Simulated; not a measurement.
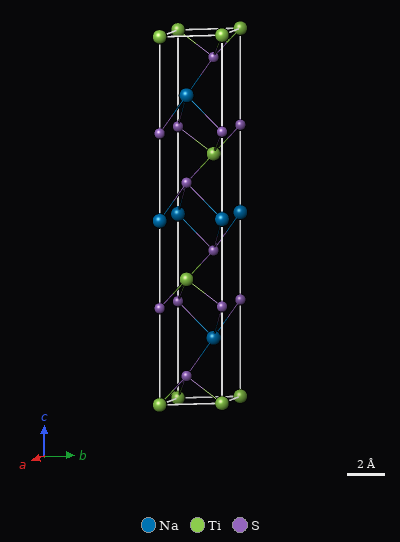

*The structure as given in the input (ball-and-stick view of the cell 3 times as large as that of the calculation, set on its symmetry axes, seen slightly off an axis). An atom can appear more than once, as a periodic image.*

## Run report: NaTiS₂, phonon calculation (part 1 of 2)

NaTiS₂ (R-3m, 4 atoms in the cell), computed with DFT, PBEsol, plane waves, PAW, no spin polarisation.

The structure derives from an entry of the Crystallography Open Database. It belongs to a series of runs on one base structure; here: displacement of 0.06 Å, PAW files.

### Input file
```yaml
crystal:
  lattice:
    - [1.73768901815, 1.0032552224, 6.6929800074]
    - [-1.73768901815, 1.0032552224, 6.6929800074]
    - [0.0, -2.00651044479, 6.6929800074]
  atoms:
    - { symbol: Na, position: [0.5, 0.5, 0.5] }
    - { symbol: Ti, position: [0.0, 0.0, 0.0] }
    - { symbol: S, position: [0.262553600663, 0.262553600663, 0.262553600663] }
    - { symbol: S, position: [0.737446399337, 0.737446399337, 0.737446399337] }
kpoints:
  mp_grid: { grid: [10, 10, 10] }
scf:
  occupations: { method: fermi_dirac, width: 0.08 }
hamiltonian:
  xc: pbesol
  pseudopotentials: { kind: paw }
phonons:
  supercell: [1, 1, 1]
  amplitude: 0.06
```

Machine: 1 thread of AMD EPYC (Zen 3), 32 GiB of memory available, shared host.

Launched with:
```bash
dft run input.yaml --threads 1 --pin off --max-ram 3072MiB --backend cpu --events-out ev --progress --plain --runs-dir out
```

### The program's output
```
Engine: dft, x86_64-unknown-linux-gnu
Pseudopotentials: kind: paw
Pseudopotential: Na, paw, valence charge 9, recommended cutoff 420 eV (normal), Na.paw
Pseudopotential: Ti, paw, valence charge 12, recommended cutoff 420 eV (normal), Ti.paw
Pseudopotential: S, paw, valence charge 6, recommended cutoff 420 eV (normal), S.paw
Functional definition: PBEsol
  exchange = pbesol_x
  correlation = pbesol_c
Crystal: 4 atoms, lattice volume = 70.009 Å³
Basis set: ecut = 420 eV, 1361 PW (Γ), exchange–correlation on 96×96×96 points (8 copies of the dense FFT grid, shifted against one another)
Bands: 21, of which v1, the nominal top of the filled ones, is band 17 counted from 1 (16 counted from 0)
Symmetry: 12 space group operations
k-points: 116 of 1000
Non-local potential: Na, projectors of the file, l = 0: 3, l = 1: 2, l = 2: 1
Non-local potential: Ti, projectors of the file, l = 0: 3, l = 1: 2, l = 2: 3, l = 3: 1
Non-local potential: S, projectors of the file, l = 0: 2, l = 1: 2, l = 2: 2
PAW form: soft (Blöchl's): semilocal exchange-correlation on the pseudo side does not see the compensation charge
PAW frozen core: Na, regenerated for the run's functional, and the local potential with it (the file was generated under x = pbe(κ = 0.804, μ = 0.2195149727645171), c = pbe(β = 0.06672455060314922))
PAW frozen core: Ti, regenerated for the run's functional, and the local potential with it (the file was generated under x = pbe(κ = 0.804, μ = 0.2195149727645171), c = pbe(β = 0.06672455060314922))
PAW frozen core: S, regenerated for the run's functional, and the local potential with it (the file was generated under x = pbe(κ = 0.804, μ = 0.2195149727645171), c = pbe(β = 0.06672455060314922))
PAW one-centre angular grid: Na, 110 points (default); XC on 64 Gauss nodes
PAW one-centre angular grid: Ti, 590 points (default); XC on 64 Gauss nodes
PAW one-centre angular grid: S, 110 points (default); XC on 64 Gauss nodes
Initial density: superposition of atomic densities (neutral atoms: chi_scale 0, normalization atom), corrected by the library's trained network
Initial wavefunctions: pseudopotential atomic-orbital guess
Functional: x = pbesol(κ = 0.804, μ = 0.12345679012345678), c = pbesol(β = 0.046)
SCF iter   1: F=—  HF=-5725.263137 eV  |F-HF|=—  |Δ(HF+E_count)|=         —  Δρ=5.08e-3  dr2=2.16e-2  ethr=1.77e-3  ⟨swp⟩=5.1  Hψ=11599  notcnv=0
preconditioner: auto → Kerker (q_TF=auto, 2.407 Å⁻¹)  [metal: Δε(μ)=0.017 eV  Ē_g=7.465 eV  σ=0.080 eV  W_gap=0.05  n_scr=16 (ndim 8)  ℏωp=18.3 eV  f_vac=0.004  D(μ)=2.13/eV (n_scr^D=16)]
SCF iter   2: F=—  HF=-5725.257445 eV  |F-HF|=—  |Δ(HF+E_count)|=   5.69e-3  Δρ=2.68e-3  dr2=7.36e-3  ethr=6.53e-5  ⟨swp⟩=2.4  Hψ=4128  notcnv=0
SCF iter   3: F=—  HF=-5725.255552 eV  |F-HF|=—  |Δ(HF+E_count)|=   1.89e-3  Δρ=5.96e-4  dr2=4.01e-4  ethr=2.23e-5  ⟨swp⟩=2.0  Hψ=3388  notcnv=0
SCF iter   4: F=—  HF=-5725.255507 eV  |F-HF|=—  |Δ(HF+E_count)|=   4.48e-5  Δρ=1.99e-4  dr2=8.74e-5  ethr=1.21e-6  ⟨swp⟩=2.9  Hψ=4403  notcnv=0
SCF iter   5: F=—  HF=-5725.255482 eV  |F-HF|=—  |Δ(HF+E_count)|=   2.53e-5  Δρ=9.11e-5  dr2=2.23e-5  ethr=2.65e-7  ⟨swp⟩=2.3  Hψ=3792  notcnv=0
SCF iter   6: F=—  HF=-5725.255478 eV  |F-HF|=—  |Δ(HF+E_count)|=   3.92e-6  Δρ=3.46e-5  dr2=2.79e-6  ethr=6.75e-8  ⟨swp⟩=2.1  Hψ=3322  notcnv=0
SCF iter   7: F=—  HF=-5725.255440 eV  |F-HF|=—  |Δ(HF+E_count)|=   3.83e-5  Δρ=8.55e-6  dr2=7.10e-8  ethr=8.46e-9  ⟨swp⟩=2.0  Hψ=3191  notcnv=0
SCF iter   8: F=—  HF=-5725.255440 eV  |F-HF|=—  |Δ(HF+E_count)|=   1.41e-8  Δρ=2.38e-6  dr2=5.89e-9  ethr=2.15e-10  ⟨swp⟩=2.0  Hψ=3128  notcnv=0
SCF iter   9: F=-5725.255440 eV  HF=-5725.255440 eV  |F-HF|=6.37e-12  |Δ(HF+E_count)|=  2.81e-10  Δρ=3.95e-7  dr2=1.26e-10  ethr=3.03e-12  ⟨swp⟩=4.5  Hψ=7958  notcnv=0
SCF 1 converged in 9 iterations: F = -5725.255440 eV  dr2 = 1.26e-10
  greatest PAW one-centre occupation: 0.999 electrons in one spin orbital (limit 2), on the Na atom at site 0 (counted from 0), in its partial waves of l = 0
Symmetry: 2 space group operations
k-points: 282 of 1000 (time reversal used)
Initial density: handed on by an earlier stage of this run
Initial wavefunctions: those handed on with the density
iter 1 solved again at ethr=1.80e-5 eV; its pass at ethr=3.10e-3 eV (dr2=5.93e-3 eV) is discarded
SCF iter   1: F=—  HF=-5725.239851 eV  |F-HF|=—  |Δ(HF+E_count)|=         —  Δρ=3.27e-3  dr2=6.56e-3  ethr=1.80e-5  ⟨swp⟩=2.0  Hψ=34342  notcnv=0
preconditioner: auto → Kerker (q_TF=auto, 2.407 Å⁻¹)  [metal: Δε(μ)=0.016 eV  Ē_g=7.471 eV  σ=0.080 eV  W_gap=0.05  n_scr=16 (ndim 8)  ℏωp=18.3 eV  f_vac=0.000  D(μ)=2.20/eV (n_scr^D=16)]
SCF iter   2: F=—  HF=-5725.238419 eV  |F-HF|=—  |Δ(HF+E_count)|=   1.43e-3  Δρ=1.80e-3  dr2=2.33e-3  ethr=1.80e-5  ⟨swp⟩=1.0  Hψ=5922  notcnv=0
SCF iter   3: F=—  HF=-5725.237647 eV  |F-HF|=—  |Δ(HF+E_count)|=   7.72e-4  Δρ=2.03e-4  dr2=7.17e-5  ethr=7.05e-6  ⟨swp⟩=2.0  Hψ=8353  notcnv=0
SCF iter   4: F=—  HF=-5725.237631 eV  |F-HF|=—  |Δ(HF+E_count)|=   1.57e-5  Δρ=6.54e-5  dr2=1.13e-5  ethr=2.17e-7  ⟨swp⟩=2.2  Hψ=7937  notcnv=0
SCF iter   5: F=—  HF=-5725.237627 eV  |F-HF|=—  |Δ(HF+E_count)|=   4.13e-6  Δρ=2.34e-5  dr2=1.73e-6  ethr=3.42e-8  ⟨swp⟩=2.1  Hψ=7686  notcnv=0
SCF iter   6: F=—  HF=-5725.237589 eV  |F-HF|=—  |Δ(HF+E_count)|=   3.85e-5  Δρ=9.91e-6  dr2=2.35e-7  ethr=5.26e-9  ⟨swp⟩=2.4  Hψ=8877  notcnv=0
SCF iter   7: F=—  HF=-5725.237589 eV  |F-HF|=—  |Δ(HF+E_count)|=   3.25e-8  Δρ=3.63e-6  dr2=1.58e-8  ethr=7.11e-10  ⟨swp⟩=2.4  Hψ=8095  notcnv=0
SCF iter   8: F=—  HF=-5725.237589 eV  |F-HF|=—  |Δ(HF+E_count)|=  1.91e-11  Δρ=9.42e-7  dr2=9.53e-10  ethr=4.79e-11  ⟨swp⟩=2.3  Hψ=9425  notcnv=0
SCF iter   9: F=-5725.237589 eV  HF=-5725.237589 eV  |F-HF|=6.37e-12  |Δ(HF+E_count)|=  1.41e-10  Δρ=2.90e-7  dr2=6.27e-11  ethr=1.00e-12  ⟨swp⟩=3.0  Hψ=24630  notcnv=0
SCF 2 converged in 9 iterations: F = -5725.237589 eV  dr2 = 6.27e-11
iter 1 solved again at ethr=2.96e-5 eV; its pass at ethr=3.10e-3 eV (dr2=9.77e-3 eV) is discarded
SCF iter   1: F=—  HF=-5725.255002 eV  |F-HF|=—  |Δ(HF+E_count)|=         —  Δρ=3.65e-3  dr2=9.94e-3  ethr=2.96e-5  ⟨swp⟩=1.6  Hψ=31733  notcnv=0
preconditioner: auto → Kerker (q_TF=auto, 2.407 Å⁻¹)  [metal: Δε(μ)=0.019 eV  Ē_g=7.475 eV  σ=0.080 eV  W_gap=0.06  n_scr=16 (ndim 8)  ℏωp=18.3 eV  f_vac=0.000  D(μ)=2.15/eV (n_scr^D=16)]
SCF iter   2: F=—  HF=-5725.253048 eV  |F-HF|=—  |Δ(HF+E_count)|=   1.95e-3  Δρ=2.13e-3  dr2=4.53e-3  ethr=2.96e-5  ⟨swp⟩=1.0  Hψ=5922  notcnv=0
SCF iter   3: F=—  HF=-5725.251504 eV  |F-HF|=—  |Δ(HF+E_count)|=   1.54e-3  Δρ=4.00e-4  dr2=3.65e-4  ethr=1.37e-5  ⟨swp⟩=2.0  Hψ=8741  notcnv=0
SCF iter   4: F=—  HF=-5725.251449 eV  |F-HF|=—  |Δ(HF+E_count)|=   5.53e-5  Δρ=1.47e-4  dr2=4.92e-5  ethr=1.11e-6  ⟨swp⟩=1.9  Hψ=7030  notcnv=0
SCF iter   5: F=—  HF=-5725.251429 eV  |F-HF|=—  |Δ(HF+E_count)|=   1.94e-5  Δρ=6.36e-5  dr2=5.32e-6  ethr=1.49e-7  ⟨swp⟩=2.1  Hψ=9414  notcnv=0
SCF iter   6: F=—  HF=-5725.251431 eV  |F-HF|=—  |Δ(HF+E_count)|=   1.46e-6  Δρ=2.29e-5  dr2=7.04e-7  ethr=1.61e-8  ⟨swp⟩=2.4  Hψ=10371  notcnv=0
SCF iter   7: F=—  HF=-5725.251393 eV  |F-HF|=—  |Δ(HF+E_count)|=   3.76e-5  Δρ=8.14e-6  dr2=5.29e-8  ethr=2.13e-9  ⟨swp⟩=2.3  Hψ=10286  notcnv=0
SCF iter   8: F=—  HF=-5725.251393 eV  |F-HF|=—  |Δ(HF+E_count)|=   2.77e-8  Δρ=2.70e-6  dr2=4.99e-9  ethr=1.60e-10  ⟨swp⟩=2.0  Hψ=10157  notcnv=0
SCF iter   9: F=—  HF=-5725.251393 eV  |F-HF|=—  |Δ(HF+E_count)|=   3.36e-9  Δρ=5.81e-7  dr2=2.51e-10  ethr=1.51e-11  ⟨swp⟩=2.0  Hψ=9444  notcnv=0
SCF iter  10: F=-5725.251393 eV  HF=-5725.251393 eV  |F-HF|=7.28e-12  |Δ(HF+E_count)|=  2.12e-10  Δρ=1.35e-7  dr2=1.62e-11  ethr=1.00e-12  ⟨swp⟩=4.0  Hψ=19846  notcnv=0
SCF 3 converged in 10 iterations: F = -5725.251393 eV  dr2 = 1.62e-11
iter 1 solved again at ethr=2.09e-5 eV; its pass at ethr=3.10e-3 eV (dr2=6.89e-3 eV) is discarded
SCF iter   1: F=—  HF=-5725.242616 eV  |F-HF|=—  |Δ(HF+E_count)|=         —  Δρ=2.03e-3  dr2=3.38e-3  ethr=2.09e-5  ⟨swp⟩=2.0  Hψ=32340  notcnv=0
preconditioner: auto → Kerker (q_TF=auto, 2.407 Å⁻¹)  [metal: Δε(μ)=0.006 eV  Ē_g=7.504 eV  σ=0.080 eV  W_gap=0.02  n_scr=16 (ndim 8)  ℏωp=18.3 eV  f_vac=0.001  D(μ)=2.21/eV (n_scr^D=16)]
SCF iter   2: F=—  HF=-5725.242199 eV  |F-HF|=—  |Δ(HF+E_count)|=   4.17e-4  Δρ=1.24e-3  dr2=1.42e-3  ethr=1.02e-5  ⟨swp⟩=1.0  Hψ=5922  notcnv=0
SCF iter   3: F=—  HF=-5725.241931 eV  |F-HF|=—  |Δ(HF+E_count)|=   2.67e-4  Δρ=1.72e-4  dr2=5.70e-5  ethr=4.29e-6  ⟨swp⟩=2.0  Hψ=7722  notcnv=0
SCF iter   4: F=—  HF=-5725.241916 eV  |F-HF|=—  |Δ(HF+E_count)|=   1.52e-5  Δρ=6.42e-5  dr2=1.52e-5  ethr=1.73e-7  ⟨swp⟩=1.3  Hψ=6253  notcnv=0
SCF iter   5: F=—  HF=-5725.241913 eV  |F-HF|=—  |Δ(HF+E_count)|=   3.38e-6  Δρ=2.58e-5  dr2=2.10e-6  ethr=4.61e-8  ⟨swp⟩=2.3  Hψ=7672  notcnv=0
SCF iter   6: F=—  HF=-5725.241875 eV  |F-HF|=—  |Δ(HF+E_count)|=   3.76e-5  Δρ=9.31e-6  dr2=1.15e-7  ethr=6.35e-9  ⟨swp⟩=2.2  Hψ=7935  notcnv=0
SCF iter   7: F=—  HF=-5725.241875 eV  |F-HF|=—  |Δ(HF+E_count)|=   5.40e-9  Δρ=3.87e-6  dr2=1.45e-8  ethr=3.48e-10  ⟨swp⟩=2.3  Hψ=9826  notcnv=0
SCF iter   8: F=—  HF=-5725.241875 eV  |F-HF|=—  |Δ(HF+E_count)|=  9.29e-10  Δρ=1.24e-6  dr2=1.34e-9  ethr=4.40e-11  ⟨swp⟩=2.1  Hψ=10208  notcnv=0
SCF iter   9: F=—  HF=-5725.241875 eV  |F-HF|=—  |Δ(HF+E_count)|=  2.15e-10  Δρ=4.80e-7  dr2=1.37e-10  ethr=4.07e-12  ⟨swp⟩=2.0  Hψ=10240  notcnv=0
SCF iter  10: F=-5725.241875 eV  HF=-5725.241875 eV  |F-HF|=1.18e-11  |Δ(HF+E_count)|=  1.09e-11  Δρ=1.73e-7  dr2=3.18e-11  ethr=1.00e-12  ⟨swp⟩=4.0  Hψ=20854  notcnv=0
SCF 4 converged in 10 iterations: F = -5725.241875 eV  dr2 = 3.18e-11
iter 1 solved again at ethr=4.03e-7 eV; its pass at ethr=3.10e-3 eV (dr2=1.33e-4 eV) is discarded
SCF iter   1: F=—  HF=-5725.242749 eV  |F-HF|=—  |Δ(HF+E_count)|=         —  Δρ=3.75e-4  dr2=9.30e-5  ethr=4.03e-7  ⟨swp⟩=2.7  Hψ=30176  notcnv=0
preconditioner: auto → Kerker (q_TF=auto, 2.407 Å⁻¹)  [metal: Δε(μ)=0.015 eV  Ē_g=7.427 eV  σ=0.080 eV  W_gap=0.05  n_scr=16 (ndim 8)  ℏωp=18.3 eV  f_vac=0.000  D(μ)=2.14/eV (n_scr^D=16)]
SCF iter   2: F=—  HF=-5725.242707 eV  |F-HF|=—  |Δ(HF+E_count)|=   4.18e-5  Δρ=2.09e-4  dr2=3.10e-5  ethr=2.82e-7  ⟨swp⟩=1.2  Hψ=5982  notcnv=0
SCF iter   3: F=—  HF=-5725.242704 eV  |F-HF|=—  |Δ(HF+E_count)|=   2.92e-6  Δρ=2.49e-5  dr2=5.11e-7  ethr=9.39e-8  ⟨swp⟩=1.7  Hψ=6177  notcnv=0
SCF iter   4: F=—  HF=-5725.242664 eV  |F-HF|=—  |Δ(HF+E_count)|=   3.98e-5  Δρ=7.05e-6  dr2=3.75e-8  ethr=1.55e-9  ⟨swp⟩=2.1  Hψ=8077  notcnv=0
SCF iter   5: F=—  HF=-5725.242664 eV  |F-HF|=—  |Δ(HF+E_count)|=   4.66e-9  Δρ=1.78e-6  dr2=2.86e-9  ethr=1.14e-10  ⟨swp⟩=2.6  Hψ=9225  notcnv=0
SCF iter   6: F=—  HF=-5725.242664 eV  |F-HF|=—  |Δ(HF+E_count)|=  5.71e-10  Δρ=7.22e-7  dr2=3.13e-10  ethr=8.68e-12  ⟨swp⟩=2.2  Hψ=9862  notcnv=0
SCF iter   7: F=-5725.242664 eV  HF=-5725.242664 eV  |F-HF|=1.55e-11  |Δ(HF+E_count)|=  5.37e-11  Δρ=2.45e-7  dr2=5.09e-11  ethr=1.00e-12  ⟨swp⟩=4.0  Hψ=20945  notcnv=0
SCF 5 converged in 7 iterations: F = -5725.242664 eV  dr2 = 5.09e-11
the harmonic batch is solved at displacements of 0.015 Å and a dr2 threshold of 1.0e-9 eV too, to whose constants those of the typed 0.06 Å and 1.0e-9 eV are held (scf.occupations.method, Limitations)
```

The PBEsol phonon run behind this took 3.1 min (wall time) on one thread of AMD EPYC 7R13 (Zen 3). The machine was shared, and the program was a development build.
